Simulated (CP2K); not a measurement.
**C4H4 (1-buten-3-yne) at B3LYP/6-31G(d) (spherical functions)**

What is the energy change on altering one bond length of C4H4 (1-buten-3-yne) at B3LYP/6-31G* (spherical functions)? 

Program for the calculation: CP2K 2026.2.

2 further runs of the same task are left out: 2 set aside as unsound or not needed.

**Measured values to compare with.**

From NIST CCCBDB, for the gas: dipole moment 0.22 D.

The runs below are set against these values where they give the same quantity.

**1. The structure to begin with**

C4H4: 8 atoms, total charge 0, spin state singlet. SMILES: `C#CC=C`. The shape is that of a PBE0-D4/def2-TZVP optimisation.

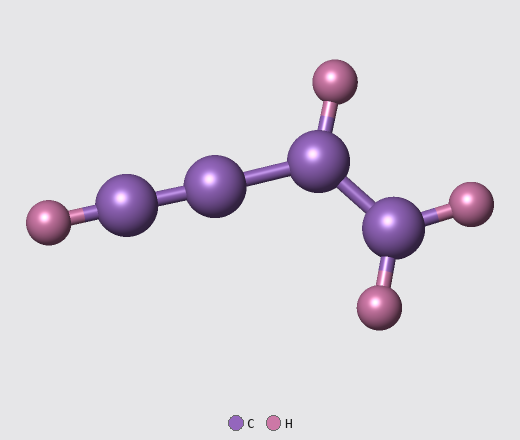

Viewed from a chosen angle; carbon purple, hydrogen pink.

**2. A single-point energy at B3LYP/6-31G(d) (spherical functions)**

The input, qs.inp:

```
&GLOBAL
 PROJECT qs
 RUN_TYPE ENERGY
 PRINT_LEVEL MEDIUM
&END GLOBAL

&FORCE_EVAL
 METHOD Quickstep
 &DFT
  BASIS_SET_FILE_NAME ./6_31gs.basis
  POTENTIAL_FILE_NAME POTENTIAL
  &QS
   METHOD GAPW
   EPS_DEFAULT 1.0E-10
  &END QS
  &MGRID
   CUTOFF 280
   REL_CUTOFF 50
   NGRIDS 4
  &END MGRID
  &POISSON
   PERIODIC NONE
   POISSON_SOLVER MULTIPOLE
  &END POISSON
  &SCF
   SCF_GUESS ATOMIC
   EPS_SCF 1.0E-07
   MAX_SCF 100
   ADDED_MOS 3
   &DIAGONALIZATION
    ALGORITHM STANDARD
   &END DIAGONALIZATION
   &MIXING
    METHOD DIRECT_P_MIXING
    ALPHA 0.4
   &END MIXING
  &END SCF
  &XC
   &XC_FUNCTIONAL
    &HYB_GGA_XC_B3LYP
    &END HYB_GGA_XC_B3LYP
   &END XC_FUNCTIONAL
   &HF
    FRACTION 0.2
    &SCREENING
     EPS_SCHWARZ 1.0E-10
    &END SCREENING
    &MEMORY
     MAX_MEMORY 1050
    &END MEMORY
   &END HF
  &END XC
  &PRINT
   &MOMENTS
    PERIODIC F
    REFERENCE COM
    MAX_MOMENT 1
   &END MOMENTS
   &MO ON
    ENERGIES T
    OCCUPATION_NUMBERS T
    NDIGITS 6
    &EACH
     QS_SCF 0
    &END EACH
    ADD_LAST NUMERIC
   &END MO
   &LOWDIN ON
   &END LOWDIN
   &HIRSHFELD OFF
   &END HIRSHFELD
  &END PRINT
 &END DFT
 &SUBSYS
  &CELL
   ABC 10.1 11.2 9.4
   PERIODIC NONE
  &END CELL
  &COORD
   UNIT bohr
   C     -2.0624660     2.9861452    -1.6900577
   C     -0.6507461     1.5798110    -0.5954527
   C      1.0531633    -0.0188595     0.7160739
   C      0.8458981    -2.5251654     0.8200089
   H     -3.3207590     4.2163380    -2.6633422
   H      2.6072929     0.9179156     1.6786626
   H      2.2102615    -3.6457919     1.8543316
   H     -0.6826447    -3.5103741    -0.1202055
  &END COORD
  &TOPOLOGY
   &CENTER_COORDINATES
   &END CENTER_COORDINATES
  &END TOPOLOGY
  &KIND C
   BASIS_SET 6-31Gs
   POTENTIAL ALL
   LEBEDEV_GRID 194
   RADIAL_GRID 100
  &END KIND
  &KIND H
   BASIS_SET 6-31Gs
   POTENTIAL ALL
   LEBEDEV_GRID 194
   RADIAL_GRID 100
  &END KIND
 &END SUBSYS
&END FORCE_EVAL
```

The run is started by

```sh
$ OMP_NUM_THREADS=1 cp2k.psmp -i qs.inp > qs.out 2>&1
```

The program printed:

```text
CP2K| version string:                                       CP2K version 2026.2
[...]
 GLOBAL| Method name                                                        CP2K
[...]
 GLOBAL| Run type                                                         ENERGY
[...]
 DFT| Spin restricted Kohn-Sham (RKS) calculation                            RKS
 DFT| Multiplicity                                                             1
[...]
 DFT| Charge                                                                   0
[...]
 FUNCTIONAL| HYB_GGA_XC_B3LYP:
[...]
 QS| Method:                                                                GAPW
[...]
 QS| Density cutoff [a.u.]:                                                140.0
[...]
 QS| Relative density cutoff [a.u.]:                                        25.0
[...]
                             - Atoms:                                          8
[...]
                             - Spherical basis functions:                     64
[...]
 Number of electrons:                                                         28
[...]
     1 P_Mix/Diag. 0.40E+00    2.3     0.48928391      -155.4620899549 -1.55E+02
[...]
    16 DIIS/Diag.  0.96E-07    1.3     0.00000003      -154.7292698977  2.27E-13
  *** SCF run converged in    16 steps ***
[...]
  Overlap energy of the core charge distribution:               0.00007449114013
  Self energy of the core charge distribution:               -122.09288231168242
  Core Hamiltonian energy:                                    -27.36837275909738
  Hartree energy:                                              49.82699967823073
  Exchange-correlation energy:                                 -7.31810163450566
  Hartree-Fock Exchange energy:                                -4.41876128532547
[...]
                     Mulliken Population Analysis
 #  Atom  Element  Kind  Atomic population                           Net charge
       1     C        1          6.485914                             -0.485914
       2     C        1          5.683207                              0.316793
       3     C        1          6.189633                             -0.189633
       4     C        1          6.301579                             -0.301579
       5     H        2          0.806853                              0.193147
       6     H        2          0.840154                              0.159846
       7     H        2          0.849391                              0.150609
       8     H        2          0.843269                              0.156731
 # Total charge                             28.000000                 -0.000000
[...]
  Dipole moment [Debye]
    X=  0.1639757E+00 Y= -0.2524168E+00 Z=  0.1361206E+00  Total=      0.3303499
 ENERGY| Total FORCE_EVAL ( QS ) energy [hartree]           -154.729269897732678
[...]
```

Run time: 23 s. Hardware: 1 thread of Arm Neoverse V1, shared host; peak memory 0.62 GiB.

**3. The distorted shape**

The input, run.inp:

```
&GLOBAL
   PROJECT run
   RUN_TYPE ENERGY
   PRINT_LEVEL MEDIUM
&END GLOBAL
&FORCE_EVAL
   METHOD QS
   &DFT
      BASIS_SET_FILE_NAME ./6_31gs.basis
      POTENTIAL_FILE_NAME POTENTIAL
      CHARGE 0
      MULTIPLICITY 1
      &QS
         METHOD GAPW
         EPS_DEFAULT 1.0E-10
      &END QS
      # plane-wave cutoff in Ry
      &MGRID
         CUTOFF 280
         REL_CUTOFF 50
         NGRIDS 4
      &END MGRID
      &POISSON
         PERIODIC NONE
         POISSON_SOLVER MULTIPOLE
      &END POISSON
      # SCF settings
      &SCF
         SCF_GUESS ATOMIC
         EPS_SCF 1.0E-07
         MAX_SCF 100
         ADDED_MOS 10
         &DIAGONALIZATION
            ALGORITHM STANDARD
         &END DIAGONALIZATION
         &MIXING
            METHOD DIRECT_P_MIXING
            ALPHA 0.4
         &END MIXING
      &END SCF
      &XC
         &XC_FUNCTIONAL
            &HYB_GGA_XC_B3LYP
            &END HYB_GGA_XC_B3LYP
         &END XC_FUNCTIONAL
         &HF
            FRACTION 0.2
            &SCREENING
               EPS_SCHWARZ 1.0E-10
               SCREEN_ON_INITIAL_P F
            &END SCREENING
            &INTERACTION_POTENTIAL
               POTENTIAL_TYPE COULOMB
            &END INTERACTION_POTENTIAL
            &MEMORY
               MAX_MEMORY 1050
            &END MEMORY
         &END HF
      &END XC
      # extra output
      &PRINT
         &MOMENTS
            PERIODIC F
            REFERENCE COM
            MAX_MOMENT 1
         &END MOMENTS
         &MO ON
            ENERGIES T
            OCCUPATION_NUMBERS T
            NDIGITS 6
            &EACH
               QS_SCF 0
            &END EACH
            ADD_LAST NUMERIC
         &END MO
         &LOWDIN ON
         &END LOWDIN
         &HIRSHFELD OFF
         &END HIRSHFELD
      &END PRINT
   &END DFT
   &SUBSYS
      &CELL
         ABC [angstrom] 10.2 11.3 9.5
         PERIODIC NONE
      &END CELL
      &COORD
         C     -0.991517     1.482537    -0.817073
         C     -0.244467     0.738337    -0.237833
         C      0.657203    -0.107643     0.456197
         C      0.547523    -1.433923     0.511197
         H     -1.757270     2.231190    -1.409380
         H      1.479613     0.388077     0.965577
         H      1.269513    -2.026933     1.058537
         H     -0.261347    -1.955273     0.013657
      &END COORD
      &TOPOLOGY
         &CENTER_COORDINATES
         &END CENTER_COORDINATES
      &END TOPOLOGY
      &KIND C
         BASIS_SET 6-31Gs
         POTENTIAL ALL
         LEBEDEV_GRID 194
         RADIAL_GRID 100
      &END KIND
      &KIND H
         BASIS_SET 6-31Gs
         POTENTIAL ALL
         LEBEDEV_GRID 194
         RADIAL_GRID 100
      &END KIND
   &END SUBSYS
&END FORCE_EVAL
```

The run is started by

```sh
$ OMP_NUM_THREADS=1 cp2k.psmp run.inp > run.out
```

The program printed (excerpt; [...] marks lines left out):

```text
CP2K| version string:                                       CP2K version 2026.2
[...]
 GLOBAL| Method name                                                        CP2K
[...]
 GLOBAL| Run type                                                         ENERGY
[...]
 DFT| Spin restricted Kohn-Sham (RKS) calculation                            RKS
 DFT| Multiplicity                                                             1
[...]
 DFT| Charge                                                                   0
[...]
 FUNCTIONAL| HYB_GGA_XC_B3LYP:
[...]
 QS| Method:                                                                GAPW
[...]
 QS| Density cutoff [a.u.]:                                                140.0
[...]
 QS| Relative density cutoff [a.u.]:                                        25.0
[...]
                             - Atoms:                                          8
[...]
                             - Spherical basis functions:                     64
[...]
 Number of electrons:                                                         28
[...]
     1 P_Mix/Diag. 0.40E+00    2.3     0.48928744      -155.4076267331 -1.55E+02
[...]
    16 DIIS/Diag.  0.18E-06    1.3     0.00000010      -154.7153150175 -3.41E-13
  *** SCF run converged in    16 steps ***
[...]
  Overlap energy of the core charge distribution:               0.00007281391497
  Self energy of the core charge distribution:               -122.09288231168242
  Core Hamiltonian energy:                                    -27.50268486507871
  Hartree energy:                                              49.93878318005419
  Exchange-correlation energy:                                 -7.27954647709172
  Hartree-Fock Exchange energy:                                -4.40737027765807
[...]
                     Mulliken Population Analysis
 #  Atom  Element  Kind  Atomic population                           Net charge
       1     C        1          6.473785                             -0.473785
       2     C        1          5.733635                              0.266365
       3     C        1          6.187375                             -0.187375
       4     C        1          6.301899                             -0.301899
[...]
  Dipole moment [Debye]
    X=  0.6876902E-01 Y= -0.1526205E+00 Z=  0.6174852E-01  Total=      0.1784239
 ENERGY| Total FORCE_EVAL ( QS ) energy [hartree]           -154.715315017469806
[...]
```

Run time: 23 s. Hardware: 1 thread of Arm Neoverse V1, shared host; peak memory 0.62 GiB.

**4. Outcome**

Level: B3LYP/6-31G* (spherical functions).

| quantity | value |
| --- | --- |
| first shape: total energy | -154.72927 Eh |
| first shape: dipole moment | 0.33 D |
| first shape: HOMO energy | -6.57 eV |
| first shape: LUMO energy | -0.64 eV |
| first shape: HOMO–LUMO gap | 5.93 eV |
| distorted shape: total energy | -154.71532 Eh |
| distorted shape: dipole moment | 0.18 D |
| distorted shape: HOMO energy | -6.55 eV |
| distorted shape: LUMO energy | -0.61 eV |
| distorted shape: HOMO–LUMO gap | 5.94 eV |
| energy change with the C1–H5 bond stretched from 1.064 to 1.224 Å | 0.380 eV |

**Reading.** With the C1–H5 bond stretched from 1.064 to 1.224 Å the energy rises by 0.38 eV (36.6 kJ/mol). The first shape isn't relaxed at this level, so the change isn't measured from a minimum. The measured dipole moment is 0.22 D (NIST CCCBDB); the computed value is 0.11 D (50 %) too high.
